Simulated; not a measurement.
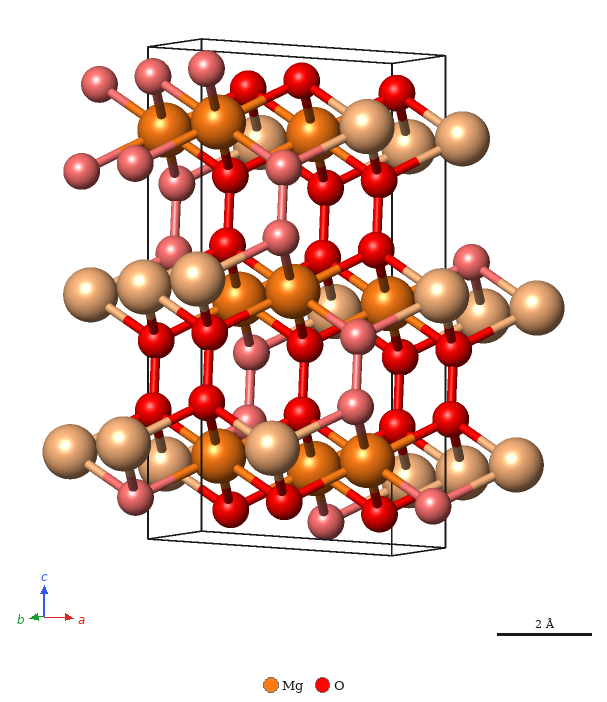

*The structure (ball-and-stick view of the cell 2 times as large as that of the calculation, set on its symmetry axes, seen at an oblique angle; neighbours outside the cell are drawn fainter). An atom can appear more than once, as a periodic image.*

Single-point calculation of MgO$_{2}$

- system: MgO$_{2}$ (9 atoms in the cell)
- method: DFT r2SCAN, scalar-relativistic, plane waves, PAW, no spin polarisation

The structure derives from a Materials Project entry. It belongs to a series of runs on one base structure; here: the crystal above the cut slid by 0.0833 of the vector 1 a1 + 1 a2 (5.559 Å). Figures and captions count atoms from 1; the log counts them from 0 in places.

**What the program printed**
```
Engine: dft, x86_64-unknown-linux-gnu
Pseudopotentials: kind: paw
Pseudopotential: Mg, paw, valence charge 10, recommended cutoff 500 eV (meta_gga), Mg.paw
Pseudopotential: O, paw, valence charge 6, recommended cutoff 500 eV (meta_gga), O.paw
Functional definition: r2SCAN
  parameter k0 = 0.174
  parameter k1 = 0.065
  parameter a1 = 4.9479
  exchange = r2scan_x(k0 = k0, k1 = k1, a1 = a1)
  correlation = r2scan_c
Crystal: 9 atoms, lattice volume = 93.509 Å³
Basis set: ecut = 500 eV, 2355 PW (Γ), exchange–correlation on 96×96×320 points (64 copies of the dense FFT grid, shifted against one another)
Bands: 42, of which v1, the nominal top of the filled ones, is band 33 counted from 1 (32 counted from 0)
Symmetry: 4 space group operations
Space group: C2/m (ITA 12), of the structure as read, at distance tolerance 4.5e-5 Å
k-points: 42 of 128
Non-local potential: Mg, projectors of the file, l = 0: 3, l = 1: 2, l = 2: 1
Non-local potential: O, projectors of the file, l = 0: 2, l = 1: 2, l = 2: 1
PAW form: soft (Blöchl's): semilocal exchange-correlation on the pseudo side does not see the compensation charge
PAW frozen core: Mg, regenerated for the run's functional (the file was generated under x = pbe(κ = 0.804, μ = 0.2195149727645171), c = pbe(β = 0.06672455060314922))
PAW frozen core: O, regenerated for the run's functional (the file was generated under x = pbe(κ = 0.804, μ = 0.2195149727645171), c = pbe(β = 0.06672455060314922))
PAW one-centre angular grid: Mg, 302 points (default); XC on 224 Gauss nodes
PAW one-centre angular grid: O, 302 points (default); XC on 160 Gauss nodes
Initial density: superposition of atomic densities (neutral atoms: chi_scale 0, normalization atom), corrected by the library's trained network
Initial wavefunctions: pseudopotential atomic-orbital guess
Functional: x = r2scan, c = r2scan; τ floored in thin density (d = 2e-4 eV/Å³)
SCF iter   1: F=—  HF=-9190.741807 eV  |F-HF|=—  |Δ(HF+E_count)|=         —  Δρ=1.10e-2  dr2=3.98e-2  dr2_τ=3.79e-1  ethr=1.77e-3  ⟨swp⟩=6.2  Hψ=6919  notcnv=0  defer=15
preconditioner: auto → Resta (q_TF=auto, 2.574 Å⁻¹)  ε∞=3.4  [insulator: Δε(μ)=2.689 eV  Ē_g=16.164 eV  σ=0.050 eV  W_gap=1.00  n_scr=32 (ndim 8)  ℏωp=24.9 eV  f_vac=0.036  D(μ)=0.00/eV (n_scr^D=0)  ε∞_Penn≈3.4]
SCF iter   2: F=—  HF=-9190.959383 eV  |F-HF|=—  |Δ(HF+E_count)|=   2.18e-1  Δρ=5.96e-3  dr2=1.34e-2  dr2_τ=8.13e-4  ethr=6.03e-5  ⟨swp⟩=2.3  Hψ=3677  notcnv=0  defer=125
SCF iter   3: F=—  HF=-9190.959369 eV  |F-HF|=—  |Δ(HF+E_count)|=   1.46e-5  Δρ=1.27e-3  dr2=6.10e-4  dr2_τ=1.23e-4  ethr=2.03e-5  ⟨swp⟩=2.0  Hψ=2564  notcnv=0  defer=125
SCF iter   4: F=—  HF=-9190.959403 eV  |F-HF|=—  |Δ(HF+E_count)|=   3.39e-5  Δρ=2.70e-4  dr2=5.77e-5  dr2_τ=1.05e-5  ethr=9.24e-7  ⟨swp⟩=2.0  Hψ=2415  notcnv=0  defer=125
SCF iter   5: F=—  HF=-9190.959412 eV  |F-HF|=—  |Δ(HF+E_count)|=   9.13e-6  Δρ=1.40e-4  dr2=1.35e-5  dr2_τ=2.35e-6  ethr=8.75e-8  ⟨swp⟩=2.0  Hψ=2470  notcnv=0  defer=125
SCF iter   6: F=—  HF=-9190.959412 eV  |F-HF|=—  |Δ(HF+E_count)|=   3.75e-7  Δρ=6.07e-5  dr2=2.71e-6  dr2_τ=4.21e-7  ethr=2.05e-8  ⟨swp⟩=2.0  Hψ=2436  notcnv=0  defer=125
SCF iter   7: F=—  HF=-9190.959412 eV  |F-HF|=—  |Δ(HF+E_count)|=   2.42e-7  Δρ=1.37e-5  dr2=1.51e-7  dr2_τ=1.24e-8  ethr=4.10e-9  ⟨swp⟩=2.0  Hψ=2256  notcnv=0  defer=125
SCF iter   8: F=-9190.959412 eV  HF=-9190.959412 eV  |F-HF|=2.76e-9  |Δ(HF+E_count)|=   5.18e-8  Δρ=3.50e-6  dr2=1.00e-8  dr2_τ=1.24e-9  ethr=1.52e-10  ⟨swp⟩=13.5  Hψ=11395  notcnv=0
SCF 1 converged in 8 iterations: F = -9190.959412 eV  dr2 = 1.00e-8
  greatest PAW one-centre occupation: 1.000 electrons in one spin orbital (limit 2), on the Mg atom at site 2 (counted from 0), in its partial waves of l = 0
```

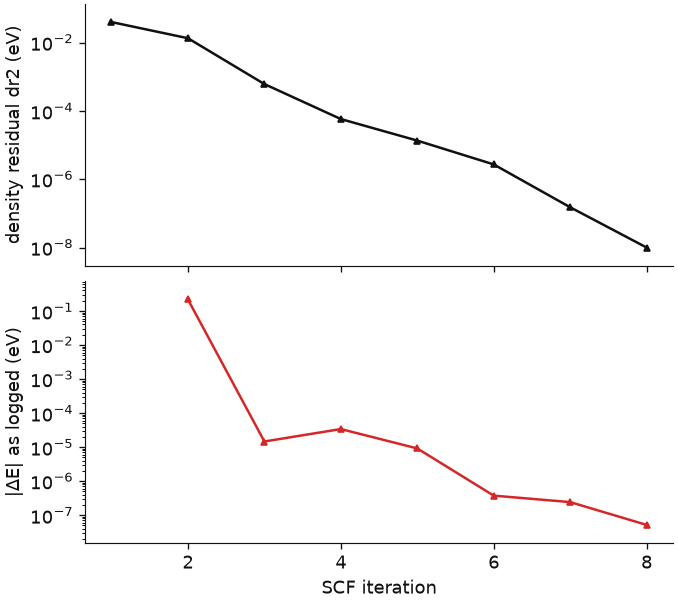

*Convergence of the self-consistent field: density residual dr2 and size of the energy change against the SCF iteration.*

The residual falls at every step.

```
SCF converged after 8 iterations
Free energy (F): -9190.959412 eV
Harris-Foulkes:  -9190.959412 eV  (|F-HF|=2.76e-9)
Internal energy: -9190.959412 eV  (E = F + TS)
E sigma→0 (E₀):  -9190.959412 eV
Fermi energy:    7.164141 eV
--- Per-component energies (eV) ---
  E_band       = -1140.107229
  E_kinetic    = 1280.353477
  E_local      = -6422.553690  (includes V_loc(G=0)·N_el)
  E_nonlocal   = 572.503746
  E_hartree    = 2240.284556
  E_xc         = -521.283678
  E_vxc        = -753.450354  (∫ρ·V_xc dr)
  E_paw        = -1845.771700  (= ΣΔE_a)
  E_vpaw       = -347.314449  (= ΣTr[D̂ρ^β])
  E_aug_tail   = 0.006071  (compensation charges beyond the density's cutoff)
  E_vtau       = 49.779763  (kinetic-family band-sum trace: ∫τ·v_τ [+ j·A + Jᵃ·Aᵃ] dr)
  E_ewald      = -4494.227925
  E_core_change = -0.270270  (= ΣΔE_core)
  E_smearing   = -0.000000  (= −TS)
  E_closure    = -0.000000  (closes the sum)
  Σ components = -9190.959412   (vs F -9190.959412, Δ=0.00e0)
--- Forces (eV/Å), atoms counted from 1 ---
  atom   1  Mg    -0.00000000     0.05857665     0.20151176
  atom   2  Mg     0.00000000    -0.05857665    -0.20151176
  atom   3  Mg    -0.00000000     0.00000000    -0.00000000
  atom   4  O      0.00000000     0.05749071     0.23054822
  atom   5  O      0.00000000    -0.05398437     0.22810944
  atom   6  O     -0.00000000    -0.76655080     1.18572382
  atom   7  O     -0.00000000     0.05398437    -0.22810944
  atom   8  O     -0.00000000    -0.05749071    -0.23054822
  atom   9  O      0.00000000     0.76655080    -1.18572382
  max |Σ_I F_I| component: 1.11e-16 eV/Å
--- Stress (GPa, compression-positive) ---
       -3.051279      -0.000000      -0.000000
       -0.000000      -6.394396       2.989598
       -0.000000       2.989609     -10.350226
  P = ⅓ Tr σ = -6.5986 GPa (-65.986 kbar)
--- Band table (eV; the first three rows and the last of 42) ---
  k-point 0: bands = ["-70.2705", "-70.2275", "-70.2275", "-35.3963", "-35.3642", "-35.3633", "-35.3512", "-35.3491", "-35.3343", "-35.3341", "-35.3101", "-35.3101", "-16.2874", "-16.0013", "-15.3731", "-10.8510", "-10.7514", "-9.6214", "-1.5027", "0.2842", "0.5803", "2.0287", "2.0378", "2.2162", "2.2207", "2.7090", "2.7527", "4.8867", "5.0054", "5.4779", "5.5768", "5.6827", "5.7009", "8.7972", "9.3087", "11.2105", "11.2916", "11.9885", "12.6756", "16.3080", "16.3140", "18.7687"]
  k-point 1: bands = ["-70.2705", "-70.2275", "-70.2275", "-35.3963", "-35.3642", "-35.3633", "-35.3511", "-35.3491", "-35.3343", "-35.3341", "-35.3101", "-35.3101", "-16.2580", "-16.0529", "-15.3447", "-11.1764", "-10.0917", "-9.9740", "-1.0306", "-0.7085", "1.1556", "1.9924", "1.9986", "2.2914", "2.3021", "2.6463", "2.6995", "5.0065", "5.1753", "5.2764", "5.2978", "5.7778", "5.8212", "8.5071", "9.9424", "10.2953", "11.8245", "12.0026", "12.6773", "16.3426", "17.1158", "17.3339"]
  k-point 2: bands = ["-70.2702", "-70.2272", "-70.2272", "-35.3954", "-35.3688", "-35.3645", "-35.3502", "-35.3483", "-35.3382", "-35.3381", "-35.3120", "-35.3119", "-16.2278", "-15.9659", "-15.3274", "-10.7838", "-10.6804", "-9.6378", "-1.4419", "0.2383", "0.5357", "1.6611", "1.9084", "1.9453", "2.1803", "2.3656", "2.6545", "4.8144", "4.9071", "5.1986", "5.3984", "5.5385", "5.7159", "8.9493", "9.5415", "11.2189", "11.8821", "12.4554", "13.1139", "16.5902", "16.6825", "19.0935"]
  k-point 41: bands = ["-70.2685", "-70.2255", "-70.2255", "-35.3963", "-35.3897", "-35.3712", "-35.3445", "-35.3433", "-35.3431", "-35.3425", "-35.3413", "-35.3411", "-15.8370", "-15.7841", "-15.0232", "-10.3269", "-10.1458", "-9.9252", "-0.7170", "-0.6201", "-0.3828", "-0.0073", "0.9430", "1.0415", "1.5825", "1.7706", "2.3406", "3.6567", "4.0988", "4.5829", "4.6008", "5.4345", "5.4952", "9.5146", "10.3747", "10.6640", "14.8511", "15.1199", "15.5766", "17.1128", "17.4055", "17.8652"]
```

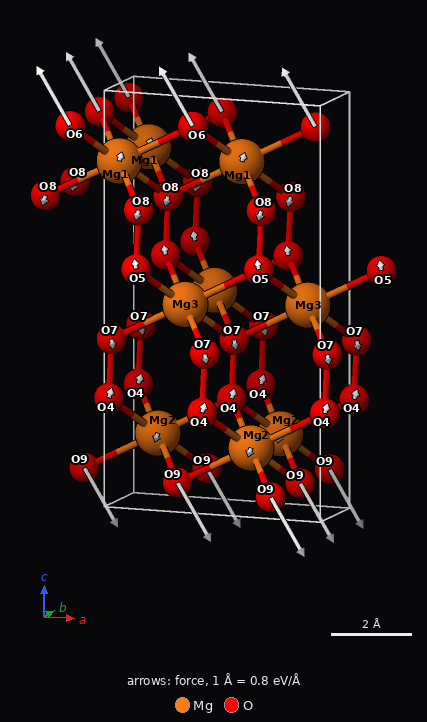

*Forces on the atoms as white arrows (ball-and-stick view of the cell 2 times as large as that of the calculation, set on its symmetry axes, seen slightly off an axis; bonded neighbours outside the cell are drawn too; atoms are numbered from 1 in the order of the input).*

The largest act on O6, O9 (1.41 eV/Å). The geometry is not a stationary point of this energy.

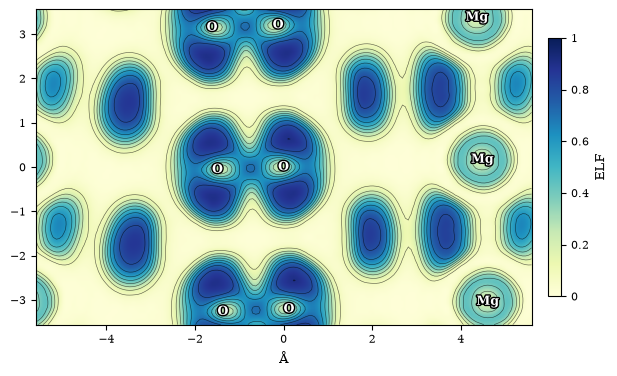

*Electron localisation function on the (11̄0) plane of the conventional cell.*

The section cuts through Mg and O sites. O–O (1.49 Å): the ELF peaks at about 0.70 between the atoms. The fields are those of the smooth PAW valence density.

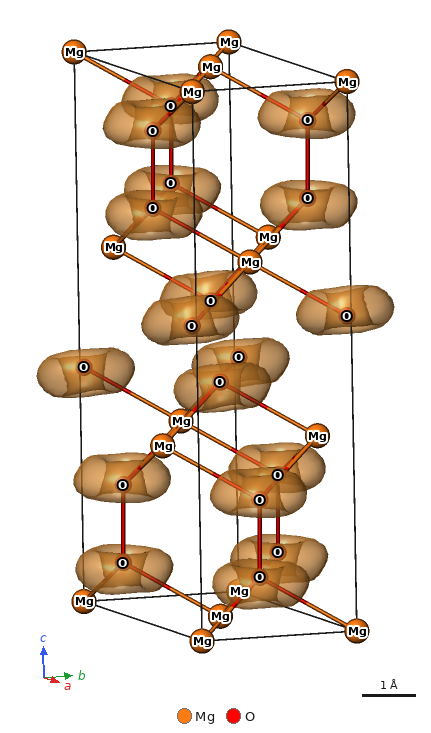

*Isosurface of the ELF at 0.8 (orange), seen slightly off an axis. Only the valence region is drawn (cores and ρ < 0.01 e/Å³ removed). Sticks mark near contacts. The outline is the cell set on symmetry axes.*

Profiles from the grid: O–O (1.49 Å): the ELF peaks at about 0.70 between the atoms. Mg–O (2.11 Å): the ELF is about 0.35 at the midpoint, as expected for ionic bonding with no shared pair.

This output came from the following input.

**Input file**
```yaml
crystal:
  lattice:
    - [-1.604761016, -2.7795276138, 0.0]
    - [1.604761016, -2.7795276138, 0.0]
    - [0.0, -0.4630693005, 10.4819366247]
  atoms:
    - { symbol: Mg, position: [-0.06941389, -0.06941389, 0.8333] }
    - { symbol: Mg, position: [0.3194527767, 0.3194527767, 0.1666333333] }
    - { symbol: Mg, position: [0.6250194433, 0.6250194433, 0.4999666667] }
    - { symbol: O, position: [0.9781682362, 0.9781682362, 0.262086] }
    - { symbol: O, position: [0.2837349029, 0.2837349029, 0.5954193333] }
    - { symbol: O, position: [0.5893015695, 0.5893015695, 0.9287526667] }
    - { symbol: O, position: [0.9663039838, 0.9663039838, 0.404514] }
    - { symbol: O, position: [0.2718706505, 0.2718706505, 0.7378473333] }
    - { symbol: O, position: [0.6607373171, 0.6607373171, 0.0711806667] }
basis:
  ecutwfc: 500
kpoints:
  mp_grid: { grid: [8, 8, 2] }
hamiltonian:
  xc: r2scan
scf:
  occupations: { method: gaussian, width: 0.05 }
output:
  forces: true
  stress: true
  eigenvalues: true
  write_density: true
  write_potential: true
  elf: true
  volumetric_format: npy
```

Launch command:
```bash
dft run input.yaml --threads 2 --pin off --max-ram 5120MiB --backend cpu --events-out ev --progress --plain --runs-dir out
```

**Summary**

```tsv
quantity	value
outcome	converged
space group (tolerance 0.01 Å)	C2/m (12)
electrons treated	66
free energy	−9190.9594 eV
Fermi energy	7.164 eV
gap on the k-point mesh	2.69 eV
pressure	−6.60 GPa
largest force (length of the vector)	1.412 eV/Å
hardware	2 threads of Oxide Virtual Turin-like (Zen 5), 32 GiB of memory available, shared host
wall time	10 s (CPU time 18 s)
peak memory	0.65 GiB
```
